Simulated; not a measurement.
# C2H5FS: one molecule under many settings, part 2 of 2

Gaussian basis; the settings change from run to run.

### 8 r2SCAN0/ANO-RCC-VTZP

Set apart from the defaults: unrestricted orbitals, density fitting with cc-pVTZ-jkfit, D3(BJ) dispersion, relativity set to none, high accuracy.

File in.yaml:

```yaml
crystal:
  periodic: [false, false, false]
  atoms:
    - {symbol: C, position_ang: [0.156826, 0.601497, -0.697397]}
    - {symbol: C, position_ang: [0.249683, -0.645462, 0.141710]}
    - {symbol: F, position_ang: [1.413389, -0.590474, 0.888161]}
    - {symbol: S, position_ang: [-1.178973, -0.935042, 1.197798]}
    - {symbol: H, position_ang: [-0.718583, 0.558807, -1.345350]}
    - {symbol: H, position_ang: [0.080015, 1.483391, -0.058039]}
    - {symbol: H, position_ang: [1.053539, 0.697942, -1.313298]}
    - {symbol: H, position_ang: [0.313429, -1.542835, -0.481404]}
    - {symbol: H, position_ang: [-1.280824, 0.325877, 1.650719]}
basis:
  gaussian: {orbitals: ANO-RCC-VTZP, fitting: {mean_field: cc-pVTZ-jkfit}}
magnetization: {spin_polarized: true, initial_magnetization: 0}
hamiltonian: {xc: {name: r2SCAN0}, dispersion: d3bj, pseudopotentials: {relativity: none}}
accuracy: high
output: {forces: true}
```

Started as:

```bash
$ dft run in.yaml --threads 2 --pin off --events-out ev --progress --plain --max-ram 4352MiB
```

Standard output:

```text
Warning: the engine holds no damping parameters fitted to this dispersion correction and functional, so the run takes those fitted to r2scan0 beside the three-body term, which d3bj leaves out (hamiltonian.dispersion, under Limitations)
Functional definition: r2SCAN0
  name "r2SCAN0"
  cite "Bursch, Neugebauer, Ehlert & Grimme, J. Chem. Phys. 156, 134105 (2022) doi:10.1063/5.0086040"
  cite "Furness, Kaplan, Ning, Perdew & Sun, J. Phys. Chem. Lett. 11, 8208 (2020) doi:10.1021/acs.jpclett.0c02405"
  cite "Furness, Kaplan, Ning, Perdew & Sun, J. Phys. Chem. Lett. 11, 9248 (2020) doi:10.1021/acs.jpclett.0c03077"
  parent r2scan
  parameter a = 0.25
  parameter k0 = 0.174
  parameter k1 = 0.065
  parameter a1 = 4.9479
  exchange = (1 - a)*r2scan_x(k0 = k0, k1 = k1, a1 = a1) + a*exact_x
  correlation = r2scan_c
508 factors; integrals over basis functions are off by at most 4.4e-1 eV
mean field evaluation 1: about -15694.6507 eV, gradient 3.1e1 eV
mean field evaluation 2: about -15694.2267 eV, gradient 3.2e1 eV
mean field evaluation 4: about -15698.8538 eV, gradient 1.3e0 eV
mean field evaluation 8: about -15698.8638 eV, gradient 2.9e-2 eV
mean field evaluation 16: about -15698.8638 eV, gradient 2.8e-6 eV
mean field -15698.86379175 eV, -576.9226032748 hartree, gradient 1.6e-8 eV, S^2 0.000000; 0 other end points of the search recorded, 0 dependent functions left out
the calculation of the forces begins
reference -15698.86379730 eV, -576.9226034788 hartree; 21, 21 occupied and 173, 173 virtual orbitals, 508 factors
WARN: the results are in doubt because the basis set is contracted for relativity, which is off
Total energy: -15698.91406805 eV, -576.9244508945 hartree
Atom 0 at     0.156826     0.601497    -0.697397 Å, force     0.011831     0.101359    -0.044376 eV/Å
Atom 1 at     0.249683    -0.645462     0.141710 Å, force     0.044294    -0.114899    -0.080205 eV/Å
Atom 2 at     1.413389    -0.590474     0.888161 Å, force    -0.178275     0.006674    -0.104598 eV/Å
Atom 3 at    -1.178973    -0.935042     1.197798 Å, force     0.077494     0.201173     0.027653 eV/Å
Atom 4 at    -0.718583     0.558807    -1.345350 Å, force     0.152792    -0.003433     0.120581 eV/Å
Atom 5 at     0.080015     1.483391    -0.058039 Å, force     0.011770    -0.157249    -0.098686 eV/Å
Atom 6 at     1.053539     0.697942    -1.313298 Å, force    -0.148971    -0.029018     0.115009 eV/Å
Atom 7 at     0.313429    -1.542835    -0.481404 Å, force     0.017135     0.164952     0.123522 eV/Å
Atom 8 at    -1.280824     0.325877     1.650719 Å, force     0.011930    -0.169559    -0.058901 eV/Å
Dipole moment:    -0.128345     0.225067    -0.332141 e Å
In doubt: the basis set is contracted for relativity, which is off
```

Run time: 49 s. Hardware: 2 threads of Intel Xeon at 2.50GHz, shared host.

Largest force 0.217 eV/Å, dipole 2.02 D, ⟨S²⟩ 0.000. The log holds a warning on this run.

### 9 r2SCAN50/cc-pVTZ-DK

Options: D3(BJ) with three-body dispersion.

in.yaml: that of step 8 with these lines changed.

```diff
@@ -13,6 +13,4 @@
 basis:
-  gaussian: {orbitals: ANO-RCC-VTZP, fitting: {mean_field: cc-pVTZ-jkfit}}
-magnetization: {spin_polarized: true, initial_magnetization: 0}
-hamiltonian: {xc: {name: r2SCAN0}, dispersion: d3bj, pseudopotentials: {relativity: none}}
-accuracy: high
+  gaussian: {orbitals: cc-pVTZ-DK}
+hamiltonian: {xc: {name: r2SCAN50}, dispersion: d3bjatm}
 output: {forces: true}
```

Same command.

Standard output:

```text
Functional definition: r2SCAN50
  name "r2SCAN50"
  cite "Bursch, Neugebauer, Ehlert & Grimme, J. Chem. Phys. 156, 134105 (2022) doi:10.1063/5.0086040"
  cite "Furness, Kaplan, Ning, Perdew & Sun, J. Phys. Chem. Lett. 11, 8208 (2020) doi:10.1021/acs.jpclett.0c02405"
  cite "Furness, Kaplan, Ning, Perdew & Sun, J. Phys. Chem. Lett. 11, 9248 (2020) doi:10.1021/acs.jpclett.0c03077"
  parent r2scan
  parameter a = 0.5
  parameter k0 = 0.174
  parameter k1 = 0.065
  parameter a1 = 4.9479
  exchange = (1 - a)*r2scan_x(k0 = k0, k1 = k1, a1 = a1) + a*exact_x
  correlation = r2scan_c
1199 factors; their error is unknown
mean field evaluation 1: about -15735.6363 eV, gradient 3.6e1 eV
mean field evaluation 2: about -15736.7967 eV, gradient 2.8e1 eV
mean field evaluation 4: about -15738.3086 eV, gradient 1.4e0 eV
mean field evaluation 8: about -15738.3580 eV, gradient 3.3e-1 eV
mean field evaluation 16: about -15738.3581 eV, gradient 6.1e-5 eV
mean field -15738.35809022 eV, -578.3739919733 hartree, gradient 6.1e-5 eV, S^2 0.000000; 0 other end points of the search recorded, 0 dependent functions left out
the calculation of the forces begins
reference -15738.35809579 eV, -578.3739921781 hartree; 21, 21 occupied and 173, 173 virtual orbitals, 1199 factors
Total energy: -15738.41346659 eV, -578.3760270174 hartree
Relativity: scalar
Atom 0 at     0.156826     0.601497    -0.697397 Å, force     0.019074     0.040770     0.004574 eV/Å
Atom 1 at     0.249683    -0.645462     0.141710 Å, force     0.409635    -0.108688     0.068894 eV/Å
Atom 2 at     1.413389    -0.590474     0.888161 Å, force    -0.686682    -0.001904    -0.413664 eV/Å
Atom 3 at    -1.178973    -0.935042     1.197798 Å, force     0.213509     0.351159    -0.038442 eV/Å
Atom 4 at    -0.718583     0.558807    -1.345350 Å, force     0.268576    -0.003559     0.214583 eV/Å
Atom 5 at     0.080015     1.483391    -0.058039 Å, force     0.025306    -0.284568    -0.184112 eV/Å
Atom 6 at     1.053539     0.697942    -1.313298 Å, force    -0.273313    -0.046291     0.207705 eV/Å
Atom 7 at     0.313429    -1.542835    -0.481404 Å, force     0.006745     0.325765     0.227852 eV/Å
Atom 8 at    -1.280824     0.325877     1.650719 Å, force     0.017151    -0.272684    -0.087389 eV/Å
Dipole moment:    -0.131238     0.228252    -0.327847 e Å
```

It took 12 s on 2 threads of Intel Xeon at 2.50GHz, shared host.

Largest force 0.802 eV/Å, dipole 2.02 D.

### 10 B3LYP5/STO-3G

This run has a grid of angular degree 11.

in.yaml: that of step 9 with these lines changed.

```diff
@@ -13,4 +13,3 @@
 basis:
-  gaussian: {orbitals: cc-pVTZ-DK}
-hamiltonian: {xc: {name: r2SCAN50}, dispersion: d3bjatm}
-output: {forces: true}
+  gaussian: {orbitals: STO-3G, final_grid: {core_spheres: 5, valence_spheres: 4, degree: 11}}
+hamiltonian: {xc: {name: B3LYP5}}
```

Launched as before.

Standard output:

```text
Functional definition: B3LYP5
  name "B3LYP5"
  cite "Stephens, Devlin, Chabalowski & Frisch, J. Phys. Chem. 98, 11623 (1994) doi:10.1021/j100096a001"
  cite "Becke, Phys. Rev. A 38, 3098 (1988) doi:10.1103/PhysRevA.38.3098"
  cite "Lee, Yang & Parr, Phys. Rev. B 37, 785 (1988) doi:10.1103/PhysRevB.37.785"
  cite "Vosko, Wilk & Nusair, Can. J. Phys. 58, 1200 (1980) doi:10.1139/p80-159"
  parameter a0 = 0.2
  parameter ax = 0.72
  parameter ac = 0.81
  exchange = (1 - a0 - ax)*slater_x + ax*b88_x + a0*exact_x
  correlation = (1 - ac)*vwn5_c + ac*lyp_c
382 factors; integrals over basis functions are off by at most 3.6e-5 eV
mean field evaluation 1: about -15516.8810 eV, gradient 1.7e1 eV
mean field evaluation 2: about -15516.6867 eV, gradient 2.0e1 eV
mean field evaluation 4: about -15517.7667 eV, gradient 2.1e-1 eV
mean field evaluation 8: about -15517.7408 eV, gradient 1.7e-3 eV
mean field -15517.74077770 eV, -570.2664552780 hartree, gradient 7.1e-6 eV, S^2 0.000000; 0 other end points of the search recorded, 0 dependent functions left out
reference -15517.74111038 eV, -570.2664675036 hartree; 21, 21 occupied and 8, 8 virtual orbitals, 382 factors
Total energy: -15517.74111038 eV, -570.2664675036 hartree
```

Run time: 0.6 s. Hardware: 2 threads of Intel Xeon at 2.50GHz, shared host.

### 11 All runs side by side

| level | charge | multiplicity | geometry | functions | energy (eV) | time |
| --- | --- | --- | --- | --- | --- | --- |
| r2SCAN/6-31G* | -1 | 2 | relaxed | 74 | -15700.951 | 6.5 s |
| B97/STO-3G | 0 | 1 | shaken | 29 | -15505.049 | 2.9 s |
| PBEsol/ANO-RCC-VTZP | 0 | 1 | relaxed | 194 | -15698.529 | 14 s |
| BLYP/6-31++G** | 0 | 3 | shaken, point charge | 110 | -15700.445 | 12 s |
| wB97X/x2c-TZVPPall | -1 | 2 | relaxed | 205 | -15739.524 | 67 s |
| PBE0-DH/def2-TZVPD | -1 | 2 | relaxed | 205 | -15699.655 | 5.2 min |
| r2SCAN0/ANO-RCC-VTZP | 0 | 1 | relaxed | 194 | -15698.914 | 49 s |
| r2SCAN50/cc-pVTZ-DK | 0 | 1 | relaxed | 194 | -15738.413 | 12 s |
| B3LYP5/STO-3G | 0 | 1 | relaxed | 29 | -15517.741 | 0.6 s |

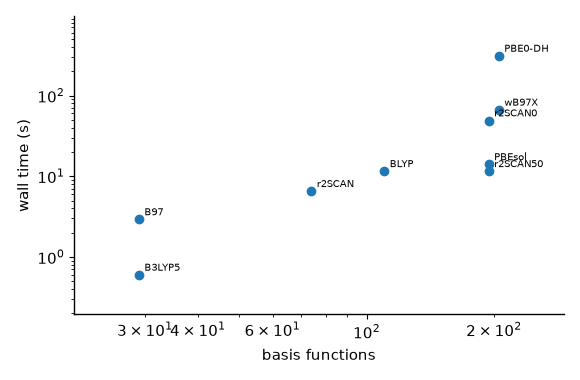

Wall time against the number of basis functions (shared host).

### 12 Summary of results

What follows sums up all 2 parts.

| quantity | value |
| --- | --- |
| runs | 9 |
| quickest | B3LYP5/STO-3G, 0.6 s |
| slowest | PBE0-DH/def2-TZVPD, 5.2 min |
| spread of total energies, same state and geometry | 220.7 eV |
| dipole, same state and geometry | 1.94 to 2.02 D |

What this shows: Run time spans a factor of 517, from B3LYP5/STO-3G to PBE0-DH/def2-TZVPD. The jobs differ in tasks and options as well as level. Total energies at one charge and spin differ by 221 eV between levels, so only differences within one level mean anything. Some of these runs are scalar-relativistic and others not, which shifts the totals of all-electron atoms past neon by eV; core potentials, where a basis has them, take the core out of the total altogether. At the PBE0-D4/def2-TZVP geometry and in the same state, runs without warnings or point charges leave forces up to 0.80 eV/Å (r2SCAN50/cc-pVTZ-DK), against 74.6 eV/Å where the atoms were moved.
